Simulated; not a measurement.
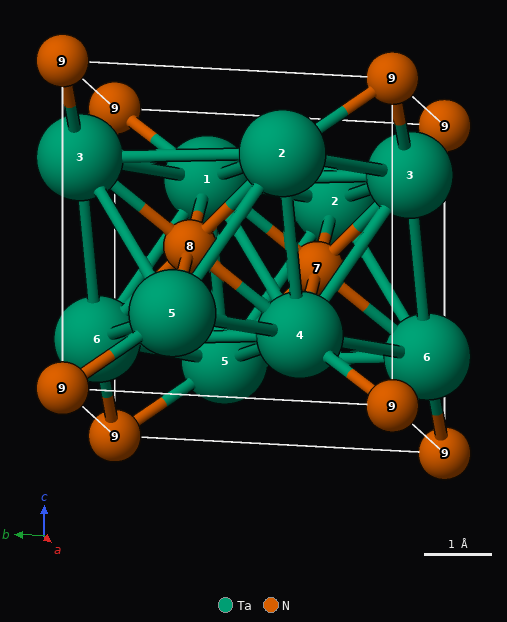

The starting structure (ball-and-stick view of the cell of the calculation, seen at an oblique angle; atoms are numbered from 1 in the order of the input).

# Geometry relaxation of Ta₂N (part 1 of 2)

- system: Ta₂N (P-31m, 9 atoms in the cell)
- method: DFT PBE, scalar-relativistic, plane waves, PAW, no spin polarisation

The structure derives from a Materials Project entry. It belongs to a series of runs on one base structure; here: cell and atoms relaxed tightly for response. Figures and captions count atoms from 1; the log counts them from 0 in places.

The program's output
```
band count auto-derived: 58 (N_el = 93.0; filled up to band 47; 56 by the electrons, moments and atoms)
Engine: dft, x86_64-unknown-linux-gnu
Pseudopotentials: kind: paw
Pseudopotential: Ta, paw, valence charge 13, recommended cutoff 420 eV (normal), Ta.paw
Pseudopotential: N, paw, valence charge 5, recommended cutoff 420 eV (normal), N.paw
Functional definition: PBE
  parameter kappa = 0.804
  parameter beta = 0.06672455060314922
  exchange = pbe_x(kappa = kappa, mu = beta*pi^2/3)
  correlation = pbe_c(beta = beta)
Crystal: 9 atoms, lattice volume = 121.194 Å³
Basis set: ecut = 420 eV, 2375 PW (Γ), exchange–correlation on 72×72×72 points (8 copies of the dense FFT grid, shifted against one another)
Bands: 58, of which v1, the nominal top of the filled ones, is band 47 counted from 1 (46 counted from 0)
Symmetry: 12 space group operations
Space group: P-31m (ITA 162), of the structure as read, at distance tolerance 4.9e-5 Å
k-points: 131 of 1152
Non-local potential: Ta, projectors of the file, l = 0: 3, l = 1: 2, l = 2: 2, l = 3: 1
Non-local potential: N, projectors of the file, l = 0: 2, l = 1: 2, l = 2: 1
PAW form: soft (Blöchl's): semilocal exchange-correlation on the pseudo side does not see the compensation charge
PAW one-centre angular grid: Ta, 590 points (default); XC on 64 Gauss nodes
PAW one-centre angular grid: N, 110 points (default); XC on 64 Gauss nodes
Initial density: superposition of atomic densities (neutral atoms: chi_scale 0, normalization atom), corrected by the library's trained network
Initial wavefunctions: pseudopotential atomic-orbital guess
Functional: x = pbe(κ = 0.804, μ = 0.2195149727645171), c = pbe(β = 0.06672455060314922)
SCF iter   1: F=—  HF=-60753.881629 eV  |F-HF|=—  |Δ(HF+E_count)|=         —  Δρ=6.36e-3  dr2=4.89e-2  ethr=1.77e-3  ⟨swp⟩=5.0  Hψ=28574  notcnv=0
preconditioner: auto → Kerker (q_TF=auto, 2.611 Å⁻¹)  [metal: Δε(μ)=0.009 eV  Ē_g=8.199 eV  σ=0.150 eV  W_gap=0.01  n_scr=28 (ndim 8)  ℏωp=22.6 eV  f_vac=0.000  D(μ)=3.35/eV (n_scr^D=20)]
SCF iter   2: F=—  HF=-60753.876672 eV  |F-HF|=—  |Δ(HF+E_count)|=   4.96e-3  Δρ=3.57e-3  dr2=1.61e-2  ethr=5.26e-5  ⟨swp⟩=1.5  Hψ=8909  notcnv=0
SCF iter   3: F=—  HF=-60753.875009 eV  |F-HF|=—  |Δ(HF+E_count)|=   1.66e-3  Δρ=1.19e-3  dr2=2.68e-3  ethr=1.73e-5  ⟨swp⟩=2.0  Hψ=8837  notcnv=0
SCF iter   4: F=—  HF=-60753.874451 eV  |F-HF|=—  |Δ(HF+E_count)|=   5.58e-4  Δρ=3.11e-4  dr2=1.04e-4  ethr=2.88e-6  ⟨swp⟩=2.0  Hψ=10514  notcnv=0
SCF iter   5: F=—  HF=-60753.874440 eV  |F-HF|=—  |Δ(HF+E_count)|=   1.17e-5  Δρ=6.77e-5  dr2=5.00e-6  ethr=1.12e-7  ⟨swp⟩=2.0  Hψ=10544  notcnv=0
SCF iter   6: F=—  HF=-60753.874486 eV  |F-HF|=—  |Δ(HF+E_count)|=   4.66e-5  Δρ=1.74e-5  dr2=3.72e-7  ethr=5.37e-9  ⟨swp⟩=2.0  Hψ=10776  notcnv=0
SCF iter   7: F=—  HF=-60753.874486 eV  |F-HF|=—  |Δ(HF+E_count)|=   4.26e-8  Δρ=9.49e-6  dr2=1.03e-7  ethr=1.08e-10  ⟨swp⟩=8.6  Hψ=29651  notcnv=0
SCF iter   8: F=-60753.874486 eV  HF=-60753.874486 eV  |F-HF|=5.09e-10  |Δ(HF+E_count)|=   2.40e-8  Δρ=1.32e-6  dr2=1.72e-9  ethr=1.08e-10  ⟨swp⟩=4.0  Hψ=22576  notcnv=0
SCF 1 converged in 8 iterations: F = -60753.874486 eV  dr2 = 1.72e-9
  greatest PAW one-centre occupation: 0.999 electrons in one spin orbital (limit 2), on the Ta atom at site 5 (counted from 0), in its partial waves of l = 0
relax step   1: F+E_penalty+E_count = -60753.87448622 eV  Δ(F+E_penalty+E_count) = +0.000e0 eV  max|allowed force component| = 2.240e-2 eV/Å  Δτ_max = 0.0000 Å  P = +0.196 GPa  Ω = 121.194 Å³  (8 SCF iters, dr2 threshold 1.00e-7 eV, accepted)
Crystal: 9 atoms, lattice volume = 121.446 Å³
Basis set: ecut = 420 eV, 2387 PW (Γ), exchange–correlation on 72×72×72 points (8 copies of the dense FFT grid, shifted against one another)
Initial density: handed on by an earlier stage of this run
Initial wavefunctions: those handed on with the density
iter 1 solved again at ethr=3.14e-6 eV; its pass at ethr=3.10e-3 eV (dr2=2.92e-3 eV) is discarded
SCF iter   1: F=—  HF=-60753.873813 eV  |F-HF|=—  |Δ(HF+E_count)|=         —  Δρ=8.20e-4  dr2=2.84e-3  ethr=3.14e-6  ⟨swp⟩=2.9  Hψ=33012  notcnv=0
preconditioner: auto → Kerker (q_TF=auto, 2.610 Å⁻¹)  [metal: Δε(μ)=0.017 eV  Ē_g=8.173 eV  σ=0.150 eV  W_gap=0.03  n_scr=28 (ndim 8)  ℏωp=22.6 eV  f_vac=0.000  D(μ)=3.36/eV (n_scr^D=20)]
SCF iter   2: F=—  HF=-60753.873425 eV  |F-HF|=—  |Δ(HF+E_count)|=   3.88e-4  Δρ=5.11e-4  dr2=1.15e-3  ethr=3.06e-6  ⟨swp⟩=1.0  Hψ=7601  notcnv=0
SCF iter   3: F=—  HF=-60753.873111 eV  |F-HF|=—  |Δ(HF+E_count)|=   3.14e-4  Δρ=1.52e-4  dr2=5.69e-5  ethr=1.24e-6  ⟨swp⟩=2.0  Hψ=9058  notcnv=0
SCF iter   4: F=—  HF=-60753.873149 eV  |F-HF|=—  |Δ(HF+E_count)|=   3.84e-5  Δρ=5.36e-5  dr2=6.78e-6  ethr=6.12e-8  ⟨swp⟩=2.0  Hψ=10558  notcnv=0
SCF iter   5: F=—  HF=-60753.873148 eV  |F-HF|=—  |Δ(HF+E_count)|=   8.99e-7  Δρ=2.72e-5  dr2=2.98e-6  ethr=7.29e-9  ⟨swp⟩=2.0  Hψ=11365  notcnv=0
SCF iter   6: F=—  HF=-60753.873147 eV  |F-HF|=—  |Δ(HF+E_count)|=   6.66e-7  Δρ=9.17e-6  dr2=3.09e-7  ethr=3.20e-9  ⟨swp⟩=2.0  Hψ=9014  notcnv=0
SCF iter   7: F=-60753.873147 eV  HF=-60753.873147 eV  |F-HF|=8.95e-9  |Δ(HF+E_count)|=   7.27e-8  Δρ=2.65e-6  dr2=1.14e-8  ethr=2.51e-10  ⟨swp⟩=5.9  Hψ=27135  notcnv=0
SCF 2 converged in 7 iterations: F = -60753.873147 eV  dr2 = 1.14e-8
relax step   2: F+E_penalty+E_count = -60753.87314732 eV  Δ(F+E_penalty+E_count) = +1.339e-3 eV  max|allowed force component| = 5.805e-2 eV/Å  Δτ_max = 0.0051 Å  P = -0.342 GPa  Ω = 121.446 Å³  energy of the carried Pulay correction = -4.507e-4 eV  (7 SCF iters, dr2 threshold 2.33e-7 eV, rejected (line search))
Crystal: 9 atoms, lattice volume = 121.280 Å³
iter 1 solved again at ethr=1.69e-6 eV; its pass at ethr=3.10e-3 eV (dr2=1.58e-3 eV) is discarded
SCF iter   1: F=—  HF=-60753.874848 eV  |F-HF|=—  |Δ(HF+E_count)|=         —  Δρ=6.03e-4  dr2=1.54e-3  ethr=1.69e-6  ⟨swp⟩=2.8  Hψ=33189  notcnv=0
preconditioner: auto → Kerker (q_TF=auto, 2.610 Å⁻¹)  [metal: Δε(μ)=0.008 eV  Ē_g=8.177 eV  σ=0.150 eV  W_gap=0.01  n_scr=28 (ndim 8)  ℏωp=22.6 eV  f_vac=0.000  D(μ)=3.32/eV (n_scr^D=20)]
SCF iter   2: F=—  HF=-60753.874634 eV  |F-HF|=—  |Δ(HF+E_count)|=   2.14e-4  Δρ=3.72e-4  dr2=6.16e-4  ethr=1.66e-6  ⟨swp⟩=1.0  Hψ=7601  notcnv=0
SCF iter   3: F=—  HF=-60753.874468 eV  |F-HF|=—  |Δ(HF+E_count)|=   1.65e-4  Δρ=1.41e-4  dr2=4.53e-5  ethr=6.62e-7  ⟨swp⟩=2.0  Hψ=9039  notcnv=0
SCF iter   4: F=—  HF=-60753.874512 eV  |F-HF|=—  |Δ(HF+E_count)|=   4.37e-5  Δρ=3.99e-5  dr2=3.78e-6  ethr=4.87e-8  ⟨swp⟩=2.0  Hψ=10564  notcnv=0
SCF iter   5: F=—  HF=-60753.874511 eV  |F-HF|=—  |Δ(HF+E_count)|=   9.25e-7  Δρ=2.09e-5  dr2=1.71e-6  ethr=4.07e-9  ⟨swp⟩=2.0  Hψ=11350  notcnv=0
SCF iter   6: F=—  HF=-60753.874511 eV  |F-HF|=—  |Δ(HF+E_count)|=   3.81e-7  Δρ=7.23e-6  dr2=1.87e-7  ethr=1.84e-9  ⟨swp⟩=2.0  Hψ=9225  notcnv=0
SCF iter   7: F=—  HF=-60753.874511 eV  |F-HF|=—  |Δ(HF+E_count)|=   4.44e-8  Δρ=1.78e-6  dr2=5.57e-9  ethr=2.01e-10  ⟨swp⟩=2.0  Hψ=10669  notcnv=0
SCF iter   8: F=—  HF=-60753.874511 eV  |F-HF|=—  |Δ(HF+E_count)|=  9.31e-10  Δρ=2.65e-7  dr2=8.48e-11  ethr=5.99e-12  ⟨swp⟩=2.0  Hψ=10903  notcnv=0
SCF iter   9: F=—  HF=-60753.874511 eV  |F-HF|=—  |Δ(HF+E_count)|=    0.00e0  Δρ=5.15e-8  dr2=7.68e-12  ethr=1.00e-12  ⟨swp⟩=1.0  Hψ=7599  notcnv=0
SCF iter  10: F=-60753.874511 eV  HF=-60753.874511 eV  |F-HF|=2.18e-11  |Δ(HF+E_count)|=  2.18e-11  Δρ=1.19e-8  dr2=3.61e-13  ethr=1.00e-12  ⟨swp⟩=5.5  Hψ=30084  notcnv=0
SCF 3 converged in 10 iterations: F = -60753.874511 eV  dr2 = 3.61e-13
relax step   3: F+E_penalty+E_count = -60753.87451072 eV  Δ(F+E_penalty+E_count) = -2.450e-5 eV  max|allowed force component| = 3.349e-3 eV/Å  Δτ_max = 0.0014 Å  P = +0.008 GPa  Ω = 121.280 Å³  energy of the carried Pulay correction = -1.526e-4 eV  (10 SCF iters, accepted)
Crystal: 9 atoms, lattice volume = 121.282 Å³
iter 1 solved again at ethr=7.65e-10 eV; its pass at ethr=3.10e-3 eV (dr2=7.11e-7 eV) is discarded
SCF iter   1: F=—  HF=-60753.874459 eV  |F-HF|=—  |Δ(HF+E_count)|=         —  Δρ=1.91e-5  dr2=9.12e-7  ethr=7.65e-10  ⟨swp⟩=2.2  Hψ=33617  notcnv=0
preconditioner: auto → Kerker (q_TF=auto, 2.610 Å⁻¹)  [metal: Δε(μ)=0.010 eV  Ē_g=8.178 eV  σ=0.150 eV  W_gap=0.02  n_scr=28 (ndim 8)  ℏωp=22.6 eV  f_vac=0.000  D(μ)=3.33/eV (n_scr^D=20)]
SCF iter   2: F=—  HF=-60753.874507 eV  |F-HF|=—  |Δ(HF+E_count)|=   4.84e-5  Δρ=6.73e-6  dr2=1.66e-7  ethr=7.65e-10  ⟨swp⟩=2.0  Hψ=10224  notcnv=0
SCF iter   3: F=—  HF=-60753.874507 eV  |F-HF|=—  |Δ(HF+E_count)|=   3.10e-8  Δρ=3.07e-6  dr2=4.31e-8  ethr=1.78e-10  ⟨swp⟩=1.9  Hψ=8666  notcnv=0
SCF iter   4: F=—  HF=-60753.874507 eV  |F-HF|=—  |Δ(HF+E_count)|=   1.22e-8  Δρ=9.31e-7  dr2=1.09e-9  ethr=4.63e-11  ⟨swp⟩=2.0  Hψ=9944  notcnv=0
SCF iter   5: F=-60753.874507 eV  HF=-60753.874507 eV  |F-HF|=1.31e-10  |Δ(HF+E_count)|=  2.40e-10  Δρ=4.23e-7  dr2=1.62e-10  ethr=1.00e-12  ⟨swp⟩=4.0  Hψ=23645  notcnv=0
SCF 4 converged in 5 iterations: F = -60753.874507 eV  dr2 = 1.62e-10
relax step   4: F+E_penalty+E_count = -60753.87450721 eV  Δ(F+E_penalty+E_count) = +3.513e-6 eV  max|allowed force component| = 9.156e-4 eV/Å  Δτ_max = 0.0001 Å  P = +0.001 GPa  Ω = 121.282 Å³  energy of the carried Pulay correction = -1.574e-4 eV  (5 SCF iters, dr2 threshold 7.01e-10 eV, accepted)
Initial wavefunctions: pseudopotential atomic-orbital guess (no wavefunctions were taken with the density)
iter 1 solved again at ethr=3.13e-8 eV; its pass at ethr=3.10e-3 eV (dr2=2.91e-5 eV) is discarded
SCF iter   1: F=—  HF=-60753.874615 eV  |F-HF|=—  |Δ(HF+E_count)|=         —  Δρ=3.94e-6  dr2=2.87e-9  ethr=3.13e-8  ⟨swp⟩=4.0  Hψ=50850  notcnv=0
eigensolver tolerance schedule: the retry pair's looser diagonalisation over-reported the residual by 10151.98 of it (diagonalisation noise at 0.11 of the residual, at the tolerance the schedule requests for it); recorded, not acted on — ethr = c·dr2/N_el stays at c = 1.0e-1
SCF iter   2: F=—  HF=-60753.874663 eV  |F-HF|=—  |Δ(HF+E_count)|=   4.79e-5  Δρ=1.90e-6  dr2=6.62e-10  ethr=3.09e-12  ⟨swp⟩=3.3  Hψ=20137  notcnv=0
SCF iter   3: F=—  HF=-60753.874663 eV  |F-HF|=—  |Δ(HF+E_count)|=   1.33e-9  Δρ=7.62e-7  dr2=1.04e-10  ethr=1.00e-12  ⟨swp⟩=2.0  Hψ=8213  notcnv=0
SCF iter   4: F=—  HF=-60753.874663 eV  |F-HF|=—  |Δ(HF+E_count)|=  2.11e-10  Δρ=4.41e-8  dr2=3.72e-12  ethr=1.00e-12  ⟨swp⟩=1.0  Hψ=7598  notcnv=0
SCF iter   5: F=-60753.874663 eV  HF=-60753.874663 eV  |F-HF|=7.28e-12  |Δ(HF+E_count)|=  1.46e-11  Δρ=2.13e-8  dr2=5.77e-13  ethr=1.00e-12  ⟨swp⟩=8.5  Hψ=32473  notcnv=0
SCF 5 converged in 5 iterations: F = -60753.874663 eV  dr2 = 5.77e-13
relax step   5: F+E_penalty+E_count = -60753.87466308 eV  Δ(F+E_penalty+E_count) = -1.559e-4 eV  max|allowed force component| = 9.108e-4 eV/Å  Δτ_max = 0.0000 Å  P = +0.003 GPa  Ω = 121.282 Å³  stress off target by 5.38e-3 GPa  SCF on the basis re-selected at this cell (its energy is not comparable with the rows above)  (5 SCF iters)
```

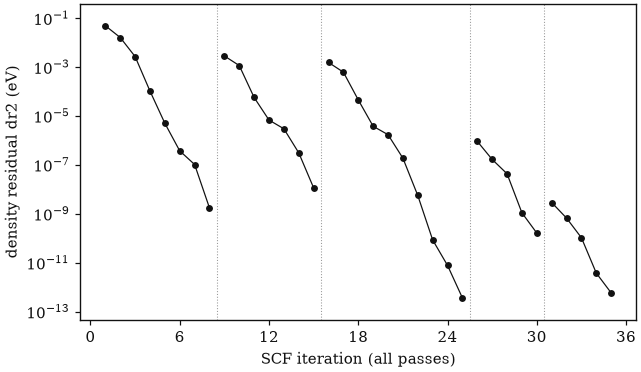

Convergence of the self-consistent field: density residual dr2 against the SCF iteration. The dotted lines part the SCF passes of the relaxation: geometry steps, rejected trials and re-solves on a re-selected basis. The 5 passes take 5 to 10 iterations each, 35 in all.

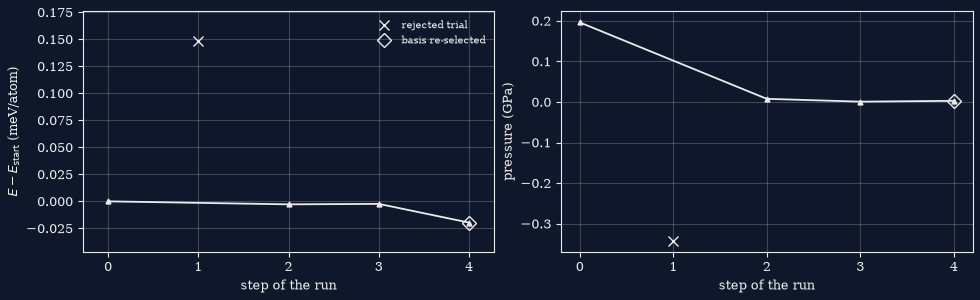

Progress of the relaxation, step by step (the first geometry is step 0 here and step 1 in the log). No atom moves by more than 0.005 Å relative to the cell. The volume changes by +0.1 %, with a = b 5.314 → 5.315 Å (0.0 %), c 4.955 → 4.958 Å (+0.1 %). The space group stays P-31m (No. 162). After 3 geometry steps the energy has fallen by next to nothing (0.0 meV per atom). Largest force component: 0.022 eV/Å at the start, 0.00091 eV/Å at the end. Pressure: 0.20 GPa at the start and 0.00 GPa at the end. The line search rejected the trial step at point 1 (counted from 0) and went back. A last SCF at the same geometry on a re-selected plane-wave basis shifts the energy by next to nothing (0.0 meV per atom).

```
basis re-selected at this cell: Δ(F+E_penalty+E_count) = -1.559e-4 eV, ΔP = +0.002 GPa vs the last step (what re-selecting the basis moved, of the pressure what is left beyond the Pulay correction that the steps carried, after the strain that the cell walked since its last selection, with what the two solves' SCF thresholds leave and, on support functions, any second-order correction that the steps lacked; it is no measure of the basis error at this ecutwfc). This SCF's stress stands 5.38e-3 GPa from its target on what of the cell is left free (relax.cell.stress_tol is 1.00e-2 GPa) and its largest allowed force component is 9.11e-4 eV/Å (relax.f_tol is 1.00e-3 eV/Å): within both
SCF converged after 5 iterations
Free energy (F): -60753.874663 eV
Harris-Foulkes:  -60753.874663 eV  (|F-HF|=7.28e-12)
Internal energy: -60753.623480 eV  (E = F + TS)
E sigma→0 (E₀):  -60753.749072 eV
Entropy (-TS):   -0.251183 eV (-27.909 meV/atom)
Fermi energy:    19.621099 eV
```

Timing: a run of the PBE cell relaxation behind this (9 atoms in its input) took 3 min of wall time on 2 threads of Intel Xeon Platinum 8259CL (Skylake/Cascade Lake), with a peak memory of 0.95 GiB. Command: `dft run input.yaml --threads 2 --pin off --max-ram 7168MiB --backend cpu --events-out ev --progress --plain --runs-dir out`. The host was shared, so the time is rough. The program was a development build.
